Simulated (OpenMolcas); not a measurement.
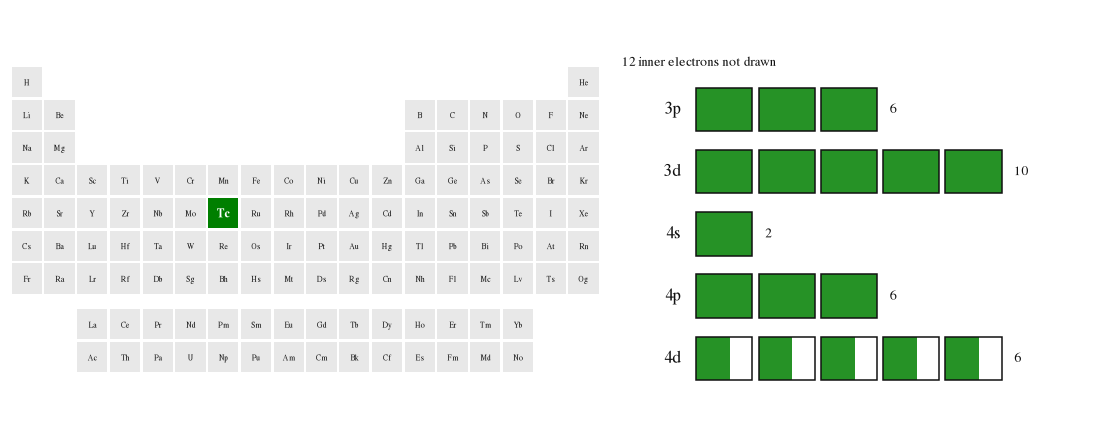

Left, the place of technetium in the periodic table; right, the outer shells of the leading configuration of the lowest level: a box for each of the 2l + 1 orbitals, shaded by the share of the shell that is filled, with the electron count at the right.

**Multiconfigurational calculation: Tc⁺ (part 1 of 2)**

- system: Tc⁺.
- method: state-averaged CASSCF, active space 6 electrons in the shell 4d, basis ANO-RCC-VQZP, DKH3 scalar Hamiltonian, spin-orbit coupling by RASSI with atomic mean-field integrals (OpenMolcas)

Input file:
```
&GATEWAY
Coord
1

Tc 0.0 0.0 0.0
Basis=ANO-RCC-VQZP
Group=XYZ
NoMove
AngMom=0.0 0.0 0.0
AMFI
&SEWARD
Relativistic=R03O02
&RASSCF
FileOrb=start.orb
Symmetry=1
Spin=5
nActEl=6 0 0
Inactive=9 9
Ras2=5 0
CIRoot=5 5 1
SDav=5
CIMx=300
Iter=120 100
PrWF=0.3
OrbListing=Nothing
MaxOrb=0
Atom
>>> COPY $Project.JobIph JOB001
&RASSCF
FileOrb=start.orb
Symmetry=1
Spin=3
nActEl=6 0 0
Inactive=9 9
Ras2=5 0
CIRoot=45 45 1
SDav=45
CIMx=300
Iter=120 100
PrWF=0.3
OrbListing=Nothing
MaxOrb=0
Atom
CIOnly
>>> COPY $Project.JobIph JOB002
&RASSCF
FileOrb=start.orb
Symmetry=1
Spin=1
nActEl=6 0 0
Inactive=9 9
Ras2=5 0
CIRoot=50 50 1
SDav=50
CIMx=300
Iter=120 100
PrWF=0.3
OrbListing=Nothing
MaxOrb=0
Atom
CIOnly
>>> COPY $Project.JobIph JOB003
&RASSI
NrOfJobIphs=3 5 35 28
1 2 3 4 5
1 2 3 4 5 6 7 8 9 10 11 12 13 14 15 16 17 18 19 20 21 22 23 24 25 26 27
28 29 30 31 32 33 34 35
1 2 3 4 5 6 7 8 9 10 11 12 13 14 15 16 17 18 19 20 21 22 23 24 25 26 27
28
IphNames
JOB001
JOB002
JOB003
EJob
SpinOrbit
DIPRint=1.0
SOCoupling=1000.0
Subsets=2
MEES
Property=10
'ANGMOM' 1 'ANGMOM' 2 'ANGMOM' 3 'MLTPL  1' 1 'MLTPL  1' 2 'MLTPL  1' 3
'AMFI' 1 'AMFI' 2 'AMFI' 3 'MLTPL  2' 6
SOProperty=3
'ANGMOM' 1 'ANGMOM' 2 'ANGMOM' 3
```

The file start.orb holds starting orbitals from an earlier step. A driver script formed the levels outside the program, from RASSI's spin-orbit matrix and the active-space energies, averaged over the components of each term or state.

Hardware: 1 CPU thread, shared host.

Run as:
```bash
OMP_NUM_THREADS=1 MOLCAS_MEM=2252 MOLCAS_PROJECT=a pymolcas a.inp > a.log  # once for each step of the input, in one work folder
```

The program's output (extracts):
```
--- SEWARD ---
Basis set label: TC.ANO-RCC...8S7P5D3F2G1H.

      Electronic valence basis set:
      ------------------
      Associated Effective Charge  43.000000 au
      Associated Actual Charge     43.000000 au
      Nuclear Model: Point charge

      Shell  nPrim  nBasis  Cartesian Spherical Contaminant
         s      21       8        X
         p      18       7        X
         d      13       5                 X
         f       6       3                 X
         g       4       2                 X
         h       2       1                 X
Relativistic=R03O02
                  Relativistic Douglas-Kroll-Hess integrals:
                    - DKH order of Hamiltonian: 3
                    - DKH order of Properties : 2
--- RASSCF ---
Wave function specifications:
      -----------------------------

      Number of closed shell electrons          36
      Number of electrons in active shells       6
      Max number of holes in RAS1 space          0
      Max nr of electrons in RAS3 space          0
      Number of inactive orbitals               18
      Number of active orbitals                  5
      Number of secondary orbitals              81
      Spin quantum number                      2.0
      State symmetry                             1
Orbital specifications:
      -----------------------

      Symmetry species                           1   2
                                                ag  au
      Frozen orbitals                            0   0
      Inactive orbitals                          9   9
      Active orbitals                            5   0
      RAS1 orbitals                              0   0
      RAS2 orbitals                              5   0
      RAS3 orbitals                              0   0
      Secondary orbitals                        37  44
      Deleted orbitals                           0   0
      Number of basis functions                 51  53
      Number of CSFs                             5
      Number of root(s) required                 5
      Iter CI   SX   CI       RASSCF       Energy    max ROT     max BLB   max BLB  Level Ln srch  Step   QN
          iter iter root      energy       change     param      element    value   shift minimum  type update
 Nr of preliminary CI iterations:   1
      Total energies have been shifted. Add                -4000.00 au
        1   1    2    0  -282.88913878    0.00E+00  -4.57E-08    6  19 2  3.88E-07   0.00   0.00    SX    NO
        2   1    2    0  -282.88913878   -1.00E-11   4.14E-08    9  16 2 -1.37E-07   0.00   0.00    SX    NO
        3   1    2    0  -282.88913878    4.55E-12  -4.78E-08    9  19 2 -9.03E-08   0.00   0.00    SX    NO
        4   1    2    0  -282.88913878    0.00E+00  -2.42E-08   12  26 1  8.28E-08   0.00   0.00    SX    NO
      Convergence after  4 iterations
        5   1    2    0  -282.88913878    2.73E-12  -2.42E-08   12  31 1  5.15E-08   0.00   0.00    SX    NO
      Natural orbitals and occupation numbers for root  1
      sym 1:   2.000000   1.000000   1.000000   1.000000   1.000000
      Natural orbitals and occupation numbers for root  2
      sym 1:   1.000000   2.000000   1.000000   1.000000   1.000000
      Natural orbitals and occupation numbers for root  3
      sym 1:   1.000000   1.000000   1.000000   2.000000   1.000000
::    RASSCF root number  1 Total energy:  -4282.88913878
::    RASSCF root number  2 Total energy:  -4282.88913878
::    RASSCF root number  3 Total energy:  -4282.88913878
::    RASSCF root number  4 Total energy:  -4282.88913878
::    RASSCF root number  5 Total energy:  -4282.88913878
--- RASSCF ---
Wave function specifications:
      -----------------------------

      Number of closed shell electrons          36
      Number of electrons in active shells       6
      Max number of holes in RAS1 space          0
      Max nr of electrons in RAS3 space          0
      Number of inactive orbitals               18
      Number of active orbitals                  5
      Number of secondary orbitals              81
      Spin quantum number                      1.0
      State symmetry                             1
Orbital specifications:
      -----------------------

      Symmetry species                           1   2
                                                ag  au
      Frozen orbitals                            0   0
      Inactive orbitals                          9   9
      Active orbitals                            5   0
      RAS1 orbitals                              0   0
      RAS2 orbitals                              5   0
      RAS3 orbitals                              0   0
      Secondary orbitals                        37  44
      Deleted orbitals                           0   0
      Number of basis functions                 51  53
      Number of CSFs                            45
      Number of root(s) required                45
      Iter CI   SX   CI       RASSCF       Energy    max ROT     max BLB   max BLB  Level Ln srch  Step   QN
          iter iter root      energy       change     param      element    value   shift minimum  type update
 Nr of preliminary CI iterations:   1
        1   1    0    0 -4282.78619633    0.00E+00   0.00E+00   14  23 1 -1.07E-02*  0.00   0.00    SX    NO
      Natural orbitals and occupation numbers for root  1
      sym 1:   1.216118   1.107952   1.549280   1.244893   0.881756
      Natural orbitals and occupation numbers for root  2
      sym 1:   1.192483   0.933342   1.578834   1.260314   1.035027
      Natural orbitals and occupation numbers for root  3
      sym 1:   1.327306   1.121311   1.029989   1.561745   0.959649
::    RASSCF root number  1 Total energy:  -4282.82149747
::    RASSCF root number  2 Total energy:  -4282.82149747
::    RASSCF root number  3 Total energy:  -4282.82149747
::    RASSCF root number  4 Total energy:  -4282.82149747
::    RASSCF root number  5 Total energy:  -4282.82149747
::    RASSCF root number  6 Total energy:  -4282.82149747
::    RASSCF root number  7 Total energy:  -4282.82149747
::    RASSCF root number  8 Total energy:  -4282.82149747
::    RASSCF root number  9 Total energy:  -4282.82149747
::    RASSCF root number 10 Total energy:  -4282.82149747
::    RASSCF root number 11 Total energy:  -4282.82149747
::    RASSCF root number 12 Total energy:  -4282.81317042
::    RASSCF root number 13 Total energy:  -4282.81317042
::    RASSCF root number 14 Total energy:  -4282.81317042
::    RASSCF root number 15 Total energy:  -4282.81135216
::    RASSCF root number 16 Total energy:  -4282.81135216
::    RASSCF root number 17 Total energy:  -4282.81135216
::    RASSCF root number 18 Total energy:  -4282.81135216
::    RASSCF root number 19 Total energy:  -4282.81135216
::    RASSCF root number 20 Total energy:  -4282.81135216
::    RASSCF root number 21 Total energy:  -4282.81135216
::    RASSCF root number 22 Total energy:  -4282.80433491
::    RASSCF root number 23 Total energy:  -4282.80433491
::    RASSCF root number 24 Total energy:  -4282.80433491
::    RASSCF root number 25 Total energy:  -4282.80433491
::    RASSCF root number 26 Total energy:  -4282.80433491
::    RASSCF root number 27 Total energy:  -4282.80433491
::    RASSCF root number 28 Total energy:  -4282.80433491
::    RASSCF root number 29 Total energy:  -4282.80433491
::    RASSCF root number 30 Total energy:  -4282.80433491
--- RASSCF ---
Wave function specifications:
      -----------------------------

      Number of closed shell electrons          36
      Number of electrons in active shells       6
      Max number of holes in RAS1 space          0
      Max nr of electrons in RAS3 space          0
      Number of inactive orbitals               18
      Number of active orbitals                  5
      Number of secondary orbitals              81
      Spin quantum number                      0.0
      State symmetry                             1
Orbital specifications:
      -----------------------

      Symmetry species                           1   2
                                                ag  au
      Frozen orbitals                            0   0
      Inactive orbitals                          9   9
      Active orbitals                            5   0
      RAS1 orbitals                              0   0
      RAS2 orbitals                              5   0
      RAS3 orbitals                              0   0
      Secondary orbitals                        37  44
      Deleted orbitals                           0   0
      Number of basis functions                 51  53
      Number of CSFs                            50
      Number of root(s) required                50
      Iter CI   SX   CI       RASSCF       Energy    max ROT     max BLB   max BLB  Level Ln srch  Step   QN
          iter iter root      energy       change     param      element    value   shift minimum  type update
 Nr of preliminary CI iterations:   1
        1   1    0    0 -4282.73472511    0.00E+00   0.00E+00   14  23 1 -1.60E-02*  0.00   0.00    SX    NO
      Natural orbitals and occupation numbers for root  1
      sym 1:   0.817564   1.684372   1.420775   0.940821   1.136469
      Natural orbitals and occupation numbers for root  2
      sym 1:   1.393010   0.830215   1.512175   1.217329   1.047271
      Natural orbitals and occupation numbers for root  3
      sym 1:   1.243846   1.783748   0.939267   1.167503   0.865636
::    RASSCF root number  1 Total energy:  -4282.78767681
::    RASSCF root number  2 Total energy:  -4282.78767681
::    RASSCF root number  3 Total energy:  -4282.78767681
::    RASSCF root number  4 Total energy:  -4282.78767681
::    RASSCF root number  5 Total energy:  -4282.78767681
::    RASSCF root number  6 Total energy:  -4282.78767681
::    RASSCF root number  7 Total energy:  -4282.78767681
::    RASSCF root number  8 Total energy:  -4282.78767681
::    RASSCF root number  9 Total energy:  -4282.78767681
::    RASSCF root number 10 Total energy:  -4282.78767681
::    RASSCF root number 11 Total energy:  -4282.78767681
::    RASSCF root number 12 Total energy:  -4282.78767681
::    RASSCF root number 13 Total energy:  -4282.78767681
::    RASSCF root number 14 Total energy:  -4282.78166708
::    RASSCF root number 15 Total energy:  -4282.78166708
::    RASSCF root number 16 Total energy:  -4282.78166708
::    RASSCF root number 17 Total energy:  -4282.78166708
::    RASSCF root number 18 Total energy:  -4282.78166708
::    RASSCF root number 19 Total energy:  -4282.78166708
::    RASSCF root number 20 Total energy:  -4282.78166708
::    RASSCF root number 21 Total energy:  -4282.78166708
::    RASSCF root number 22 Total energy:  -4282.78166708
::    RASSCF root number 23 Total energy:  -4282.76406754
::    RASSCF root number 24 Total energy:  -4282.75620545
::    RASSCF root number 25 Total energy:  -4282.75620545
::    RASSCF root number 26 Total energy:  -4282.75620545
::    RASSCF root number 27 Total energy:  -4282.75620545
::    RASSCF root number 28 Total energy:  -4282.75620545
::    RASSCF root number 29 Total energy:  -4282.73618913
::    RASSCF root number 30 Total energy:  -4282.73618913
```

(Continued in part 2.) Outcome of the run: converged.

The OpenMolcas run behind this took 19 s (wall time) on one thread (processor not recorded).
